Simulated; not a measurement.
# V_O in SrO (Fm-3m), charge 0, part 2 of 2

Aim: the structure, spin and electronic states of V_O in SrO (Fm-3m) with charge 0. The model is a cell of 54 host atoms with 1 O taken out.

Plane-wave PAW DFT, r2SCAN; relaxation and single points of a defect supercell.

So far: Starting point; Relaxation, r2SCAN.

### 3. Single point

Level of this step: plane-wave PAW DFT, r2SCAN; single point of a neutral defect supercell on the structure relaxed with r2SCAN; PAW set soft_1.

Defect states can disperse in a cell of this size, so the energy is taken again at a 2×2×2 shifted mesh, on the relaxed structure. This run also reports how far each state near the gap is spread.

The sampling is now a 2×2×2 shifted mesh.

q0.point/input.yaml reads:

```yaml
crystal:
  checkpoint: "../q0.relax.run"
  host: checkpoint
basis:
  ecutwfc: 500
  xc_grid: 2
hamiltonian:
  xc: r2scan
  pseudopotentials: { kind: paw, paw: { folder: soft_1 } }
kpoints:
  mp_grid: { grid: [2, 2, 2], shift: [0.5, 0.5, 0.5] }
scf:
  occupations: { method: fermi_dirac, width: 0.01 }
  max_iter: 60
output:
  forces: true
  eigenvalues: true
  charged_corrections:
    epsilon: 3.86
    static_epsilon: 21.43
    defect_position: [0.666667, 0.666667, 0.333333]
  eigenstates: { localisation: true }
  populations: true
  band_densities: [{ bands: [v1, v1] }, { bands: [c1, c1] }]
  write_density: true
  write_potential: true
  volumetric_format: npy
checkpoint:
  read: "../q0.relax.run"
  write: "../q0.point.run"
  compress: false
  write_wavefunctions: false
  write_every: 100000
```

Started as:

```console
$ dft run input.yaml --threads 8 --pin off --max-ram 15073MiB --backend cpu --events-out ev --progress --plain --runs-dir out
```

Numbers of over 12 decimals in the logs are rounded to 6 here.

The program printed:

```text
[...]
crystal.checkpoint: the structure is that of <dir>, a `relax` run, at its step 5: its result, under r2scan at a charge of 0 e; 53 atoms read, 0 with a starting moment; crystal.structure_sha256 for this input is
[...]
Crystal: 53 atoms, lattice volume = 927.516 Å³
Basis set: ecut = 500 eV, 23505 PW (Γ), exchange–correlation on 160×160×160 points (8 copies of the dense FFT grid, shifted against one another)
Bands: 266, of which v1, the nominal top of the filled ones, is band 213 counted from 1 (212 counted from 0)
Symmetry: 1 space group operations
[...]
k-points: 4 of 8 (time reversal used)
[...]
SCF iter   7: F=-110858.052927 eV  HF=-110858.052927 eV  |F-HF|=7.03e-9  |Δ(HF+E_count)|=   8.37e-8  Δρ=1.84e-6  dr2=3.45e-8  dr2_τ=3.05e-9  ethr=2.35e-11  ⟨swp⟩=19.8  Hψ=10982  notcnv=0
SCF 1 converged in 7 iterations: F = -110858.052927 eV  dr2 = 3.45e-8
[...]
SCF converged after 7 iterations
Free energy (F): -110858.052927 eV
[...]
Internal energy: -110858.052927 eV  (E = F + TS)
E sigma→0 (E₀):  -110858.052927 eV
Fermi energy:    11.072336 eV
[...]
--- Forces (eV/Å), atoms counted from 1 ---
  atom   1  Sr     0.00874442     0.01210200    -0.00455275
  atom   2  O      0.01260873     0.01055884     0.04870548
  [... 11 atoms left out ...]
  atom  14  O     -0.02039884     0.00099047     0.02115624
  [... 12 atoms left out ...]
  atom  27  Sr     0.01510523     0.01586629     0.06628665
  [... 3 atoms left out ...]
  atom  31  Sr     0.00959503     0.06545139     0.01209467
  [... 1 atom left out ...]
  atom  33  Sr    -0.06896467    -0.01055010    -0.01189201
  [... 4 atoms left out ...]
  atom  38  O     -0.00003453    -0.01862092     0.01808865
  [... 1 atom left out ...]
  atom  40  O      0.02440949    -0.00370509     0.02383791
  [... 2 atoms left out ...]
  atom  43  Sr     0.06604451     0.01053430     0.01494235
  [... 1 atom left out ...]
  atom  45  Sr    -0.01158581    -0.06616295    -0.01891543
  [... 3 atoms left out ...]
  atom  49  Sr    -0.01533251    -0.01658097    -0.06396838
  atom  50  O     -0.02243281    -0.02419003     0.00745240
  [... 3 atoms left out ...]
  max |Σ_I F_I| component: 3.73e-4 eV/Å
--- Band table (eV) ---
[...]
[... further k-points left out ...]
--- Löwdin populations: 53 sites ---
  site symbol       q [e]
     0     Sr      8.3337
     1      O      7.3794
  [... 11 atoms left out ...]
    13      O      7.3833
  [... 12 atoms left out ...]
    26     Sr      8.4852
  [... 3 atoms left out ...]
    30     Sr      8.4852
  [... 1 atom left out ...]
    32     Sr      8.4851
  [... 4 atoms left out ...]
    37      O      7.3833
  [... 1 atom left out ...]
    39      O      7.3835
  [... 2 atoms left out ...]
    42     Sr      8.4852
  [... 1 atom left out ...]
    44     Sr      8.4851
  [... 3 atoms left out ...]
    48     Sr      8.4852
    49      O      7.3834
  [... 3 atoms left out ...]
  spilling = 0.019150 (of n_electrons = 426.000000)
--- Band densities, each state counted as filled ---
  window                                       electrons  max residual (eV)  cut levels
  bands: [v1, v1]                               2.000000             2.1e-9           0
  bands: [c1, c1]                               2.000000             2.2e-4           1
```

Run time: 57 s. Hardware: 8 threads of Intel Xeon Platinum 8375C at 2.90GHz (Ice Lake), shared host; peak memory 5.7 GiB.

Reading the cycles: dr2 is the Hartree energy of the density residual (eV), the measure of convergence; HF is the Harris–Foulkes estimate of the energy, which meets the free energy F at convergence.

Under r2SCAN at a 2×2×2 shifted mesh the largest force component on this structure is 0.07 eV/Å.

From eigenstates.tsv, first k-point; energies on the run's zero. The participation number counts the atoms that a state is spread over, of 53; bands count from 0.

| spin | band | energy (eV) | occupation | participation | largest share on | share |
| --- | --- | --- | --- | --- | --- | --- |
| both | 207 | 7.245 | 2.00 | 21.7 | O18 | 0.07 |
| both | 208 | 7.246 | 2.00 | 21.9 | O4 | 0.08 |
| both | 209 | 7.246 | 2.00 | 22.1 | O28 | 0.07 |
| both | 210 | 7.327 | 2.00 | 23.2 | O26 | 0.06 |
| both | 211 | 7.327 | 2.00 | 23.2 | O26 | 0.06 |
| both | 212 | 10.618 | 2.00 | 9.1 | Sr27 | 0.13 |
| both | 213 | 11.692 | 0.00 | 48.4 | Sr35 | 0.03 |
| both | 214 | 11.692 | 0.00 | 48.4 | Sr13 | 0.03 |
| both | 215 | 11.713 | 0.00 | 47.8 | Sr5 | 0.03 |
| both | 216 | 12.176 | 0.00 | 47.5 | Sr5 | 0.03 |
| both | 217 | 12.177 | 0.00 | 47.5 | Sr5 | 0.03 |

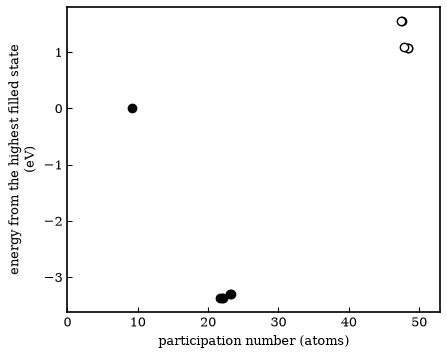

States next to the filling edge at the first k-point: energy against spread. Filled marks are occupied, open marks empty.

Under r2SCAN at the first k-point of a 2×2×2 shifted mesh, the highest filled state is spread over 9 of 53 atoms, and the lowest empty one, 1.07 eV above it, is spread over 48 of 53 atoms.

Löwdin populations of the atoms near the centre, and their excess over far atoms of the same element, which can also hold differences between inequivalent host sites (the log counts sites from 0):

| atom | distance from the centre (Å) | electrons | excess |
| --- | --- | --- | --- |
| Sr49 | 2.65 | 8.485 | 0.151 |
| Sr31 | 2.65 | 8.485 | 0.151 |
| Sr43 | 2.65 | 8.485 | 0.151 |
| Sr33 | 2.65 | 8.485 | 0.151 |
| Sr45 | 2.66 | 8.485 | 0.151 |
| Sr27 | 2.66 | 8.485 | 0.151 |
| O38 | 3.66 | 7.383 | 0.006 |
| O14 | 3.66 | 7.383 | 0.006 |

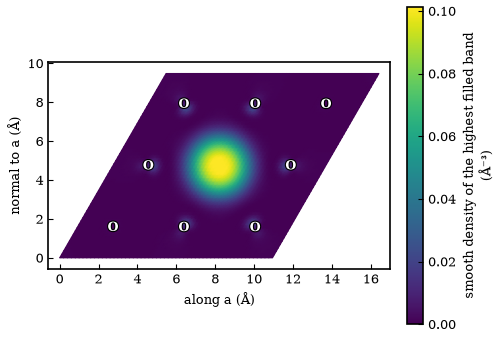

Smooth density of the highest filled band in the ac plane at fractional y = 0.667, through the centre, with atoms of O within 0.45 Å of it.

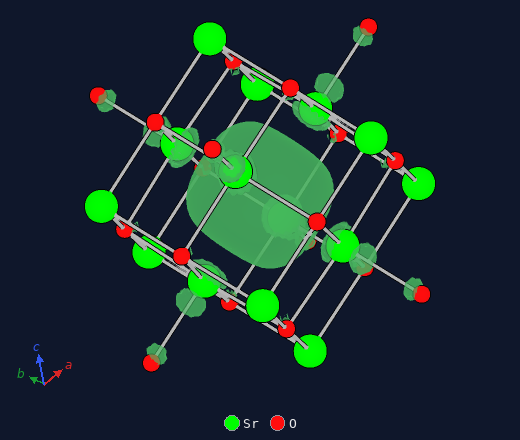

Surface of smooth density of the highest filled band = 0.018 Å⁻³, which holds about 70 % of the integral of its size. Atoms within 5.5 Å of the centre are drawn.

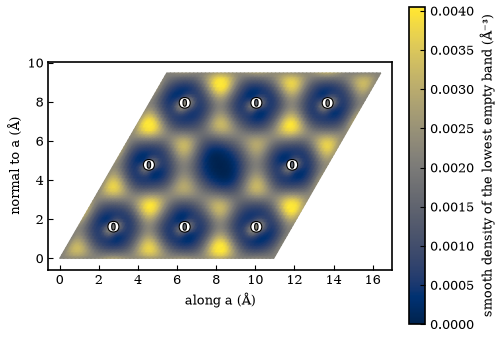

Smooth density of the lowest empty band in the ac plane at fractional y = 0.667, through the centre, with atoms of O within 0.45 Å of it.

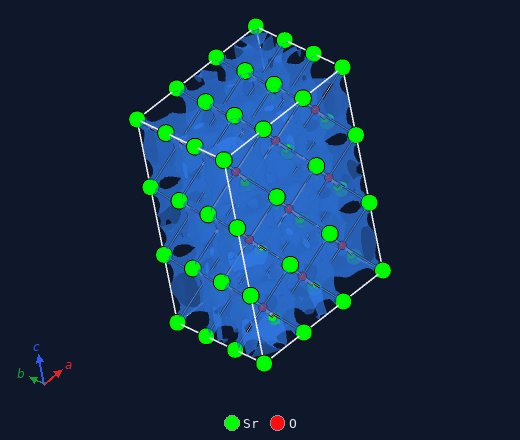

Surface of smooth density of the lowest empty band = 0.0023 Å⁻³, which holds about 70 % of the integral of its size. Bonds to atoms that aren't drawn are left out.

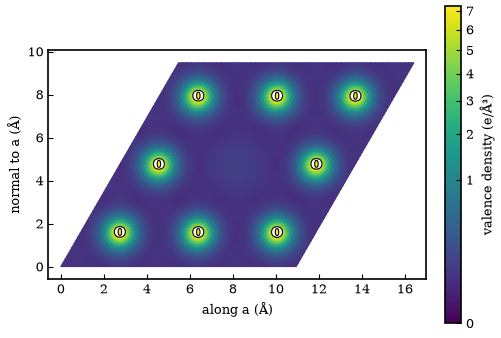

Valence density in the ac plane at fractional y = 0.667, through the centre, with atoms of O within 0.45 Å of it. It is the smooth field of the valence electrons, not physical close to the nuclei. The colour scale is stretched toward low values.

### 4. One more run at this charge

The first relaxation is repeated from another random start, with a change in its input.

q0.try0/input.yaml reads:

```yaml
crystal:
  lattice:
    - [0.0, 7.74040792, 7.74040792]
    - [7.74040792, 0.0, 7.74040792]
    - [7.74040792, 7.74040792, 0.0]
  atoms:
    - { symbol: Sr, position: [0.16666667, 0.16666667, 0.16666667] }
    - { symbol: O, position: [0.0, 0.0, 0.0] }
[... 24 atom lines left out ...]
    - { symbol: Sr, position: [0.5, 0.5, 0.5] }
[... 3 atom lines left out ...]
    - { symbol: Sr, position: [0.5, 0.83333333, 0.16666667] }
[... 1 atom line left out ...]
    - { symbol: Sr, position: [0.5, 0.83333333, 0.5] }
    - { symbol: O, position: [0.33333333, 0.66666667, 0.33333333] }
[... 1 atom line left out ...]
    - { symbol: O, position: [0.33333333, 0.66666667, 0.66666667] }
[... 6 atom lines left out ...]
    - { symbol: Sr, position: [0.83333333, 0.5, 0.16666667] }
[... 1 atom line left out ...]
    - { symbol: Sr, position: [0.83333333, 0.5, 0.5] }
    - { symbol: O, position: [0.66666667, 0.33333333, 0.33333333] }
[... 1 atom line left out ...]
    - { symbol: O, position: [0.66666667, 0.33333333, 0.66666667] }
    - { symbol: Sr, position: [0.83333333, 0.83333333, 0.16666667] }
    - { symbol: O, position: [0.66666667, 0.66666667, 0.0] }
[... 2 atom lines left out ...]
    - { symbol: O, position: [0.66666667, 0.66666667, 0.66666667] }
  host:
    repeats: [3, 3, 3]
    atoms:
      - { symbol: Sr, position: [0.5, 0.5, 0.5] }
      - { symbol: O, position: [0.0, 0.0, 0.0] }
basis:
  ecutwfc: 500
  xc_grid: 2
hamiltonian:
  xc: r2scan
  pseudopotentials: { kind: paw, paw: { folder: soft_1 } }
kpoints:
  mp_grid: { grid: [1, 1, 1], shift: [0.25, 0.25, 0.25] }
scf:
  occupations: { method: fixed }
  max_iter: 60
output:
  forces: true
  charged_corrections:
    epsilon: 3.86
    static_epsilon: 21.43
    defect_position: [0.666667, 0.666667, 0.333333]
relax:
  f_tol: 0.02
  max_steps: 40
  random_displacement: { amplitude: 0.3, seed: 272 }
```

The program printed:

```text
[...]
Crystal: 53 atoms, lattice volume = 927.516 Å³
Basis set: ecut = 500 eV, 23505 PW (Γ), exchange–correlation on 160×160×160 points (8 copies of the dense FFT grid, shifted against one another)
Bands: 266, of which v1, the nominal top of the filled ones, is band 213 counted from 1 (212 counted from 0)
Symmetry: 1 space group operations
k-points: 1
[...]
SCF iter   1: F=—  HF=-110845.705423 eV  |F-HF|=—  |Δ(HF+E_count)|=         —  Δρ=7.88e-2  dr2=6.15e1  dr2_τ=2.58e0  ethr=3.10e-3  ⟨swp⟩=9.0  Hψ=1128  notcnv=0  defer=47
[...]
SCF iter   9: F=-110841.181619 eV  HF=-110841.181621 eV  |F-HF|=1.91e-6  |Δ(HF+E_count)|=   2.57e-5  Δρ=2.90e-5  dr2=6.85e-6  dr2_τ=8.61e-7  ethr=2.35e-9  ⟨swp⟩=5.0  Hψ=1102  notcnv=0
SCF 1 converged in 9 iterations: F = -110841.181619 eV  dr2 = 6.85e-6
[...]
relax step   1: F+E_penalty+E_count = -110841.18161945 eV  Δ(F+E_penalty+E_count) = +0.000e0 eV  max|allowed force component| = 5.231e0 eV/Å  Δτ_max = 0.0000 Å  (9 SCF iters, dr2 threshold 1.00e-5 eV, accepted)
[...]
relax step   2: F+E_penalty+E_count = -110852.24745343 eV  Δ(F+E_penalty+E_count) = -1.107e1 eV  max|allowed force component| = 1.781e0 eV/Å  Δτ_max = 0.1950 Å  (7 SCF iters, dr2 threshold 1.00e-4 eV, accepted)
[...]
relax step   5: F+E_penalty+E_count = -110857.99909416 eV  Δ(F+E_penalty+E_count) = -1.691e-6 eV  max|allowed force component| = 2.174e-2 eV/Å  Δτ_max = 0.0000 Å  (4 SCF iters, accepted)
[...]
relax step   8: F+E_penalty+E_count = -110858.00000734 eV  Δ(F+E_penalty+E_count) = -2.100e-8 eV  max|allowed force component| = 7.224e-3 eV/Å  Δτ_max = 0.0000 Å  (2 SCF iters, accepted)
NSCF: frozen V_eff on 1 k-points
[...]
SCF 9 converged in 2 iterations: F = -110858.000007 eV  dr2 = 1.76e-8
[...]
SCF converged after 2 iterations
Free energy (F): -110858.000007 eV
[...]
Internal energy: -110858.000007 eV  (E = F + TS)
E sigma→0 (E₀):  -110858.000007 eV
Fermi energy:    10.546447 eV
[...]
--- Forces (eV/Å), atoms counted from 1 ---
  atom   1  Sr    -0.00092289    -0.00115630    -0.00167260
  atom   2  O     -0.00197169    -0.00202544     0.00077983
  [... 24 atoms left out ...]
  atom  27  Sr    -0.00592884    -0.00416946     0.00001963
  [... 3 atoms left out ...]
  atom  31  Sr    -0.00512978     0.00029601    -0.00486379
  [... 1 atom left out ...]
  atom  33  Sr    -0.00040764     0.00533937     0.00724999
  [... 2 atoms left out ...]
  atom  36  O      0.00113501    -0.00012910    -0.00055866
  [... 3 atoms left out ...]
  atom  40  O      0.00012026    -0.00014139     0.00026999
  [... 2 atoms left out ...]
  atom  43  Sr     0.00089258    -0.00454088    -0.00575459
  [... 1 atom left out ...]
  atom  45  Sr     0.00447567    -0.00106108     0.00599767
  [... 2 atoms left out ...]
  atom  48  O     -0.00032912     0.00077702    -0.00043895
  atom  49  Sr     0.00529313     0.00458025    -0.00140747
  [... 3 atoms left out ...]
  atom  53  O     -0.00019935    -0.00005657    -0.00048184
  max |Σ_I F_I| component: 1.96e-4 eV/Å
--- Band table (eV) ---
[...]
--- Relaxed structure (8 steps of the walk, 8 accepted, 0 SCFs on fresh bases) ---
  F+E_penalty+E_count = -110858.00000734 eV   max|allowed force component| = 7.224e-3 eV/Å
  atoms:
    - { symbol: Sr, position: [0.170521, 0.166453, 0.165579] }
    - { symbol: O, position: [0.004184, 0.000151, -0.001924] }
    [... 24 atoms left out ...]
    - { symbol: Sr, position: [0.499075, 0.495080, 0.503124] }
    [... 3 atoms left out ...]
    - { symbol: Sr, position: [0.499106, 0.837497, 0.160691] }
    [... 1 atom left out ...]
    - { symbol: Sr, position: [0.499348, 0.837742, 0.503422] }
    [... 2 atoms left out ...]
    - { symbol: O, position: [0.336031, 0.666408, 0.666454] }
    [... 3 atoms left out ...]
    - { symbol: O, position: [0.670573, 0.000774, 0.332167] }
    [... 2 atoms left out ...]
    - { symbol: Sr, position: [0.841547, 0.495073, 0.160662] }
    [... 1 atom left out ...]
    - { symbol: Sr, position: [0.841793, 0.495319, 0.503436] }
    [... 2 atoms left out ...]
    - { symbol: O, position: [0.670437, 0.332000, 0.666492] }
    - { symbol: Sr, position: [0.841821, 0.837771, 0.160972] }
    [... 3 atoms left out ...]
    - { symbol: O, position: [0.670584, 0.666524, 0.666438] }
```

The job ended after 75 s (8 threads; peak memory 2.1 GiB).

The change under test: another random start. Keys that steer the run, such as step limits, occupations and the start, can differ too, as the input shows.

The steps of the relaxation:

| step | energy less that of the first step (eV) | largest force component (eV/Å) |
| --- | --- | --- |
| 1 | 0.0000 | 5.2307 |
| 2 | -11.0658 | 1.7812 |
| 3 | -15.9667 | 0.6179 |
| 4 | -16.8175 | 0.0218 |
| 5 | -16.8175 | 0.0217 |
| 6 | -16.8179 | 0.0249 |
| 7 | -16.8184 | 0.0070 |
| 8 | -16.8184 | 0.0072 |

The atoms that moved most (Å, from the sites as typed, ahead of the random displacement, the mean shift of all atoms taken out):

| atom | dx | dy | dz | length |
| --- | --- | --- | --- | --- |
| Sr45 | 0.002 | 0.073 | 0.002 | 0.073 |
| Sr49 | 0.002 | 0.002 | 0.073 | 0.073 |
| Sr43 | -0.073 | -0.002 | -0.002 | 0.073 |
| Sr27 | -0.002 | -0.002 | -0.073 | 0.073 |
| Sr31 | -0.002 | -0.073 | -0.002 | 0.073 |
| Sr33 | 0.073 | 0.002 | 0.002 | 0.073 |
| O46 | -0.009 | -0.002 | -0.009 | 0.013 |
| O50 | -0.009 | -0.009 | -0.002 | 0.013 |

With the change (another random start) the relaxation ends 0.000 eV below the first, level with it.

From the caveats of place-levels on the r2SCAN run of this state at a 2×2×2 shifted mesh, each cut to its opening words:

- charge 0: its alignment with the host at atomic sites is doubtful: the cell is too small to show whether the defect's potential has decayed: take a larger one

The relaxation ends 317 meV an atom lower than the displaced start, with a largest force component of 0.0072 eV/Å.

### 5. Summary of results

```yaml
charge: 0
total_moment: none, the run has no spin polarisation
energy_gained_in_the_first_finished_relaxation_of_this_state_as_set_up: 0.60 eV, from the randomly displaced start
largest_displacement_from_the_ideal_sites: 0.07 Å
atoms_nearest_to_the_centre: Sr 2.65, Sr 2.65, Sr 2.65, Sr 2.65, Sr 2.66, Sr 2.66 Å
highest_filled_state_at_the_first_k_point: spread over 9 of 53 atoms
lowest_empty_state_at_the_first_k_point: 1.07 eV above it, spread over 48 of 53 atoms
```

**Reading.** At charge 0 the cell relaxes by 0.60 eV from its start (a figure that depends in part on that start) in its first finished relaxation; after the last one (r2SCAN) atoms stand up to 0.07 Å from the ideal sites; at the first k-point the highest filled state is spread over 9 of 53 atoms and the lowest empty one lies 1.07 eV above it. place-levels (r2SCAN) holds charge 0 at 0 μB, and puts (+1/0) at 3.24 eV and (0/−1) at 3.83 eV (with band filling) above the valence top, with a gap of 3.80 eV. The energy fell by 0.597 eV from the randomly displaced start; against the sites as typed, Sr45 ends farthest off, by 0.07 Å, once the mean shift is taken out. With the change (another random start) the relaxation ends 0.000 eV below the first, level with it. What this leaves open: r2SCAN makes the gap too small and tends to spread out bound carriers.

[Logs are printed without paths, hosts, clocks, repeated set-up lines and the standing remarks that a program may print on its own settings, such as how far it seeks lower states.]

[Hosts, paths, dates, database ids (printed as entryN), source tags and the programs' standing remarks are cut or masked in the printed files.]

[A defect's name tells the site on which it was built; relaxed atoms can leave that site.]

[For some hosts the program warned that the k-mesh of the response run may be too coarse for force constants and the static dielectric constant; such warnings are not shown here.]
